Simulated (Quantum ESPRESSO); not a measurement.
## Relaxation of cell and atoms of BC₅ (part 1 of 2)

BC₅ (P1, 6 atoms in the cell), computed with Kohn-Sham DFT of a periodic cell, PBE with D3, GBRV 1.5 LDA, no spin polarisation (Quantum ESPRESSO 7.5).

The structure derives from a Materials Project entry.

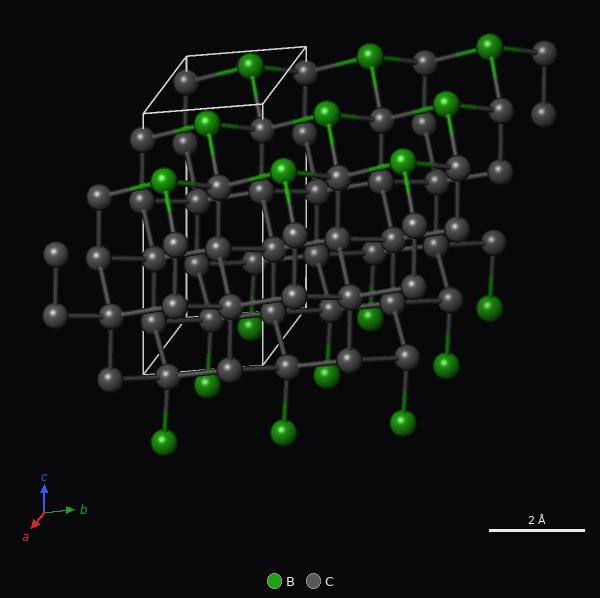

Fig. 1: The structure as given in the input (ball-and-stick view of the cell of the calculation, repeated 3 × 3 × 1, seen at an oblique angle). An atom can appear more than once, as a periodic image. Near neighbours in the periodic cell (some may lie outside the picture): B has 4 C at 1.61 to 1.65 Å; C has 1 B at 1.61 Å and 3 C at 1.48 to 1.61 Å; C has 4 C at 1.48 to 1.61 Å; C has 3 B at 1.63 to 1.65 Å and 1 C at 1.49 Å.

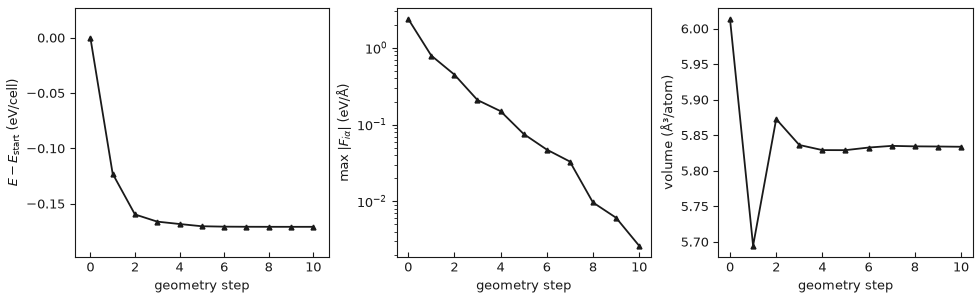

Fig. 2: Progress of the relaxation, step by step (steps are counted from 0).

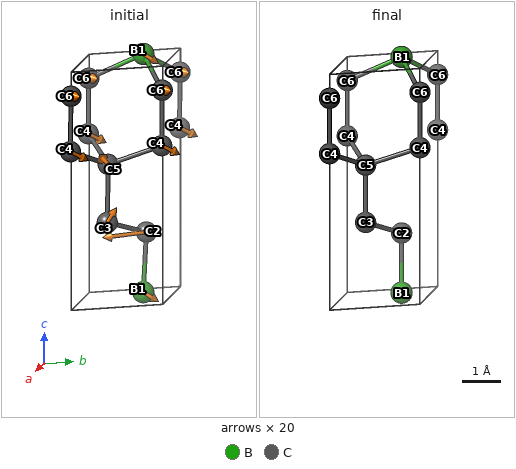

Fig. 3: Before (left) and after (right) the relaxation, at one scale (ball-and-stick view of the cell of the calculation, seen slightly off an axis). The orange arrows give the displacements (without the part carried along by the change of the cell), magnified 20 times. After 10 geometry steps the energy has fallen by 0.171 eV per cell of the calculation. The largest force component goes from 2.4 to 0.0026 eV/Å. C2 moves most relative to the cell: 0.061 Å. By element the largest moves are C 0.061 Å, B 0.025 Å. The volume changes by −3.0 %, with a = b 2.552 → 2.526 Å (−1.0 %), c 6.400 → 6.333 Å (−1.0 %). Among the contacts that change: C2–C3 1.607 → 1.541 Å, C4–C5 1.598 → 1.549 Å, B1–C6 1.650 → 1.612 Å, C3–C5 1.566 → 1.537 Å. Among the angles that change: C2–C3–C2 114.0° → 110.1°, B1–C2–C3 105.0° → 108.8°, C2–B1–C6 118.5° → 115.2°. The space group (tolerance 0.01 Å) goes from P1 (No. 1) to P3m1 (No. 156). (Atoms are counted from 1 in the order of the input.)

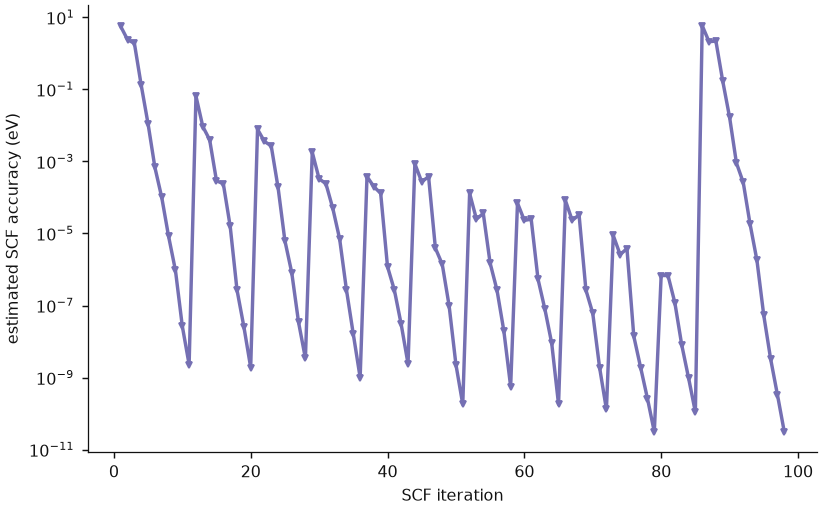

Fig. 4: Convergence of the self-consistent field: estimated SCF accuracy against the iteration. The field takes 98 iterations in all.

These pictures come from the run below.

**The input**
```
&CONTROL
  calculation = 'vc-relax'
  prefix = 'pwscf'
  outdir = './tmp'
  pseudo_dir = './pseudo'
  tprnfor = .true.
  tstress = .true.
  disk_io = 'low'
  nstep = 40
  forc_conv_thr = 0.0004
  etot_conv_thr = 1d-05
/
&SYSTEM
  ibrav = 0
  nat = 6
  ntyp = 2
  ecutwfc = 45
  ecutrho = 360
  nbnd = 18
  input_dft = 'pbe'
  occupations = 'smearing'
  smearing = 'fd'
  degauss = 0.00734986
  vdw_corr = 'grimme-d3'
  dftd3_version = 3
/
&ELECTRONS
  conv_thr = 1.2d-09
  electron_maxstep = 120
  mixing_beta = 0.5
/
&IONS
  ion_dynamics = 'bfgs'
/
&CELL
  cell_dynamics = 'bfgs'
  press = 0
  press_conv_thr = 0.3
/
ATOMIC_SPECIES
B     10.8100 b_lda_v1.4.uspp.F.UPF
C     12.0110 c_lda_v1.2.uspp.F.UPF
CELL_PARAMETERS angstrom
   2.5515512600    0.0000000000    0.0000000000
  -1.2757756300    2.2097082100    0.0000000000
   0.0000000000    0.0000000000    6.3996570000
ATOMIC_POSITIONS angstrom
B      0.0013379314    1.4516282990    0.0591771803
C     -0.0272747051    1.5283784478    1.6705717110
C      1.2793342658    0.7243601836    2.1477552236
C     -1.2612466761    2.1871003097    4.2648077087
C      1.2978975029    0.7531669342    3.7134096138
C      1.2615029667    2.1941986658    5.7497285060
K_POINTS automatic
7 7 2 0 0 0
```

Run as:
```bash
OMP_NUM_THREADS=1 pw.x -in pw.in > pw.out
```

**Output**
```
This program is part of the open-source Quantum ESPRESSO suite
     for quantum simulation of materials; please cite
         "P. Giannozzi et al., J. Phys.:Condens. Matter 21 395502 (2009);
         "P. Giannozzi et al., J. Phys.:Condens. Matter 29 465901 (2017);
         "P. Giannozzi et al., J. Chem. Phys. 152 154105 (2020);
          URL
     in publications or presentations arising from this work. More details at

     IMPORTANT: XC functional enforced from input :
     Exchange-correlation= PBE
                           (   1   4   3   4   0   0   0)
     Any further DFT definition will be discarded
     Please, verify this is what you really want

     G-vector sticks info
     --------------------
     sticks:   dense  smooth     PW     G-vecs:    dense   smooth      PW
     Sum         583     295     91                28147     9957    1763

     Using Slab Decomposition

     bravais-lattice index     =            0
     lattice parameter (alat)  =       4.8217  a.u.
     unit-cell volume          =     243.4964 (a.u.)^3
     number of atoms/cell      =            6
     number of atomic types    =            2
     number of electrons       =        23.00
     number of Kohn-Sham states=           18
     kinetic-energy cutoff     =      45.0000  Ry
     charge density cutoff     =     360.0000  Ry
     scf convergence threshold =      1.2E-09
     mixing beta               =       0.5000
     number of iterations used =            8  plain     mixing
     energy convergence thresh.=      1.0E-05
     force convergence thresh. =      4.0E-04
     press convergence thresh. =      3.0E-01
     Exchange-correlation= PBE
                           (   1   4   3   4   0   0   0)
     nstep                     =           40

     celldm(1)=   4.821733  celldm(2)=   0.000000  celldm(3)=   0.000000
     celldm(4)=   0.000000  celldm(5)=   0.000000  celldm(6)=   0.000000

     crystal axes: (cart. coord. in units of alat)
               a(1) = (   1.000000   0.000000   0.000000 )
               a(2) = (  -0.500000   0.866025   0.000000 )
               a(3) = (   0.000000   0.000000   2.508144 )

     reciprocal axes: (cart. coord. in units 2 pi/alat)
               b(1) = (  1.000000  0.577350 -0.000000 )
               b(2) = (  0.000000  1.154701  0.000000 )
               b(3) = (  0.000000 -0.000000  0.398701 )

     PseudoPot. # 1 for B  read from file:
     b_lda_v1.4.uspp.F.UPF
     Pseudo is Ultrasoft + core correction, Zval =  3.0
     Generated by new atomic code, or converted to UPF format
     Using radial grid of  781 points,  4 beta functions with:
                l(1) =   0
                l(2) =   0
                l(3) =   1
                l(4) =   1
     Q(r) pseudized with  8 coefficients,  rinner =    1.100   1.100   1.100

     PseudoPot. # 2 for C  read from file:
     c_lda_v1.2.uspp.F.UPF
     Pseudo is Ultrasoft + core correction, Zval =  4.0
     Generated by new atomic code, or converted to UPF format
     Using radial grid of  721 points,  4 beta functions with:
                l(1) =   0
                l(2) =   0
                l(3) =   1
                l(4) =   1
     Q(r) pseudized with  8 coefficients,  rinner =    1.100   1.100   1.100

     atomic species   valence    mass     pseudopotential
     B                 3.00    10.81000     B ( 1.00)
     C                 4.00    12.01100     C ( 1.00)

     No symmetry found

   Cartesian axes

     site n.     atom                  positions (alat units)
         1        B      tau(   1) = (   0.0005244   0.5689199   0.0231926  )
         2        C      tau(   2) = (  -0.0106895   0.5989997   0.6547279  )
         3        C      tau(   3) = (   0.5013947   0.2838901   0.8417449  )
         4        C      tau(   4) = (  -0.4943058   0.8571650   1.6714568  )
         5        C      tau(   5) = (   0.5086700   0.2951800   1.4553537  )
         6        C      tau(   6) = (   0.4944063   0.8599469   2.2534247  )

     --------------------------------------------
     DFT-D3 Dispersion Correction (3-body terms):
     --------------------------------------------
       Reference C6 values for interpolation:

         atom   Coordination number   C6
         B          0.000           214.36
         B          0.971           150.74
         B          1.944           106.23
         B          2.913            62.89
         B          4.586            56.06
         C          0.000            98.23
         C          0.987            86.49
         C          1.998            58.72
         C          2.999            51.56
         C          3.984            36.41

       Values used:

         atom   Coordination number  R0_AB[au]  C6      C8
         B          4.433            3.039     56.06   2233.94
         C          4.367            2.750     36.43   1053.53
         C          4.403            2.750     36.42   1053.43
         C          4.379            2.750     36.43   1053.49
         C          4.431            2.750     36.42   1053.37
         C          4.347            2.750     36.43   1053.59

         Molecular C6 ( Ry / a.u.^6 ) =      1414.37

     number of k points=    50  Fermi-Dirac smearing, width (Ry)=  0.0073
                       cart. coord. in units 2pi/alat
        k(    1) = (   0.0000000   0.0000000   0.0000000), wk =   0.0204082
        k(    2) = (   0.0000000   0.0000000  -0.1993506), wk =   0.0204082
        k(    3) = (   0.0000000   0.1649572   0.0000000), wk =   0.0408163
        k(    4) = (   0.0000000   0.1649572  -0.1993506), wk =   0.0408163
        k(    5) = (   0.0000000   0.3299144   0.0000000), wk =   0.0408163
        k(    6) = (   0.0000000   0.3299144  -0.1993506), wk =   0.0408163
        k(    7) = (   0.0000000   0.4948717   0.0000000), wk =   0.0408163
        k(    8) = (   0.0000000   0.4948717  -0.1993506), wk =   0.0408163
        k(    9) = (   0.1428571   0.2474358   0.0000000), wk =   0.0408163
        k(   10) = (   0.1428571   0.2474358  -0.1993506), wk =   0.0408163
        k(   11) = (   0.1428571   0.4123930   0.0000000), wk =   0.0408163
        k(   12) = (   0.1428571   0.4123930  -0.1993506), wk =   0.0408163
        k(   13) = (   0.1428571   0.5773503   0.0000000), wk =   0.0408163
        k(   14) = (   0.1428571   0.5773503  -0.1993506), wk =   0.0408163
        k(   15) = (   0.2857143   0.4948717   0.0000000), wk =   0.0408163
        k(   16) = (   0.2857143   0.4948717  -0.1993506), wk =   0.0408163
        k(   17) = (  -0.1428571   0.0824786   0.0000000), wk =   0.0408163
        k(   18) = (   0.1428571   0.0824786   0.0000000), wk =   0.0408163
        k(   19) = (  -0.1428571   0.0824786  -0.1993506), wk =   0.0408163
        k(   20) = (   0.1428571   0.0824786  -0.1993506), wk =   0.0408163
        k(   21) = (  -0.2857143   0.1649572   0.0000000), wk =   0.0408163
        k(   22) = (   0.2857143   0.1649572   0.0000000), wk =   0.0408163
        k(   23) = (  -0.2857143   0.1649572  -0.1993506), wk =   0.0408163
        k(   24) = (   0.2857143   0.1649572  -0.1993506), wk =   0.0408163
        k(   25) = (  -0.4285714   0.2474358   0.0000000), wk =   0.0408163
        k(   26) = (   0.4285714   0.2474358   0.0000000), wk =   0.0408163
        k(   27) = (  -0.4285714   0.2474358  -0.1993506), wk =   0.0408163
        k(   28) = (   0.4285714   0.2474358  -0.1993506), wk =   0.0408163
        k(   29) = (  -0.1428571   0.2474358   0.0000000), wk =   0.0408163
        k(   30) = (   0.2857143  -0.0000000   0.0000000), wk =   0.0408163
        k(   31) = (  -0.1428571   0.2474358   0.1993506), wk =   0.0408163
        k(   32) = (   0.2857143  -0.0000000  -0.1993506), wk =   0.0408163
        k(   33) = (  -0.1428571   0.4123930   0.0000000), wk =   0.0408163
        k(   34) = (  -0.2857143   0.3299144   0.0000000), wk =   0.0408163
        k(   35) = (   0.4285714   0.0824786   0.0000000), wk =   0.0408163
        k(   36) = (  -0.2857143  -0.3299144   0.0000000), wk =   0.0408163
        k(   37) = (   0.4285714  -0.0824786   0.0000000), wk =   0.0408163
        k(   38) = (  -0.1428571   0.4123930   0.1993506), wk =   0.0408163
        k(   39) = (  -0.2857143   0.3299144  -0.1993506), wk =   0.0408163
        k(   40) = (   0.4285714   0.0824786  -0.1993506), wk =   0.0408163
        k(   41) = (  -0.2857143  -0.3299144   0.1993506), wk =   0.0408163
        k(   42) = (   0.4285714  -0.0824786   0.1993506), wk =   0.0408163
        k(   43) = (  -0.4285714   0.4123930   0.0000000), wk =   0.0408163
        k(   44) = (   0.5714286   0.1649572   0.0000000), wk =   0.0408163
        k(   45) = (  -0.4285714   0.4123930  -0.1993506), wk =   0.0408163
        k(   46) = (   0.5714286   0.1649572  -0.1993506), wk =   0.0408163
        k(   47) = (  -0.2857143   0.4948717   0.0000000), wk =   0.0408163
        k(   48) = (   0.5714286  -0.0000000   0.0000000), wk =   0.0408163
        k(   49) = (  -0.2857143   0.4948717   0.1993506), wk =   0.0408163
        k(   50) = (   0.5714286  -0.0000000  -0.1993506), wk =   0.0408163

     Dense  grid:    28147 G-vectors     FFT dimensions: (  30,  30,  75)

     Smooth grid:     9957 G-vectors     FFT dimensions: (  24,  24,  54)

     Initial potential from superposition of free atoms

     starting charge      22.9996, renormalised to      23.0000
     Starting wfcs are   24 randomized atomic wfcs

     Self-consistent Calculation

     iteration #  1     ecut=    45.00 Ry     beta= 0.50
     Davidson diagonalization with overlap
     ethr =  1.00E-02,  avg # of iterations =  2.7

     total energy              =     -64.08267842 Ry
     estimated scf accuracy    <       0.41165978 Ry

     iteration #  2     ecut=    45.00 Ry     beta= 0.50
     Davidson diagonalization with overlap
     ethr =  1.79E-03,  avg # of iterations =  2.2

     total energy              =     -64.07457298 Ry
     estimated scf accuracy    <       0.17722110 Ry

     iteration #  3     ecut=    45.00 Ry     beta= 0.50
     Davidson diagonalization with overlap
     ethr =  7.71E-04,  avg # of iterations =  3.6

     total energy              =     -64.09296292 Ry
     estimated scf accuracy    <       0.13784099 Ry

     iteration #  4     ecut=    45.00 Ry     beta= 0.50
     Davidson diagonalization with overlap
     ethr =  5.99E-04,  avg # of iterations =  1.8

     total energy              =     -64.11567494 Ry
     estimated scf accuracy    <       0.00975525 Ry

     iteration #  5     ecut=    45.00 Ry     beta= 0.50
     Davidson diagonalization with overlap
     ethr =  4.24E-05,  avg # of iterations =  5.5

     total energy              =     -64.11711747 Ry
     estimated scf accuracy    <       0.00078919 Ry

     iteration #  6     ecut=    45.00 Ry     beta= 0.50
     Davidson diagonalization with overlap
     ethr =  3.43E-06,  avg # of iterations =  5.2

     total energy              =     -64.11725745 Ry
     estimated scf accuracy    <       0.00005018 Ry

     iteration #  7     ecut=    45.00 Ry     beta= 0.50
     Davidson diagonalization with overlap
     ethr =  2.18E-07,  avg # of iterations =  2.0

     total energy              =     -64.11726490 Ry
     estimated scf accuracy    <       0.00000769 Ry

     iteration #  8     ecut=    45.00 Ry     beta= 0.50
     Davidson diagonalization with overlap
     ethr =  3.34E-08,  avg # of iterations =  1.4

     total energy              =     -64.11726568 Ry
     estimated scf accuracy    <       0.00000061 Ry

     iteration #  9     ecut=    45.00 Ry     beta= 0.50
     Davidson diagonalization with overlap
     ethr =  2.64E-09,  avg # of iterations =  2.1

     total energy              =     -64.11726587 Ry
     estimated scf accuracy    <       0.00000007 Ry

     iteration # 10     ecut=    45.00 Ry     beta= 0.50
     Davidson diagonalization with overlap
     ethr =  3.11E-10,  avg # of iterations =  2.0

     total energy              =     -64.11726588 Ry
     estimated scf accuracy    <          2.0E-09 Ry

[... 78 further cycles ...]
     iteration #  4     ecut=    45.00 Ry     beta= 0.50
     Davidson diagonalization with overlap
     ethr =  6.74E-04,  avg # of iterations =  1.6

     total energy              =     -64.12812430 Ry
     estimated scf accuracy    <       0.01248610 Ry

     iteration #  5     ecut=    45.00 Ry     beta= 0.50
     Davidson diagonalization with overlap
     ethr =  5.43E-05,  avg # of iterations =  2.5

     total energy              =     -64.12951104 Ry
     estimated scf accuracy    <       0.00127944 Ry

     iteration #  6     ecut=    45.00 Ry     beta= 0.50
     Davidson diagonalization with overlap
     ethr =  5.56E-06,  avg # of iterations =  4.4
```

Cost: the PBE+D3 cell relaxation behind this (6 atoms in its input) took 3.3 min on one thread of Intel Xeon 6975P-C (Granite Rapids). The host was shared, so the time is rough.
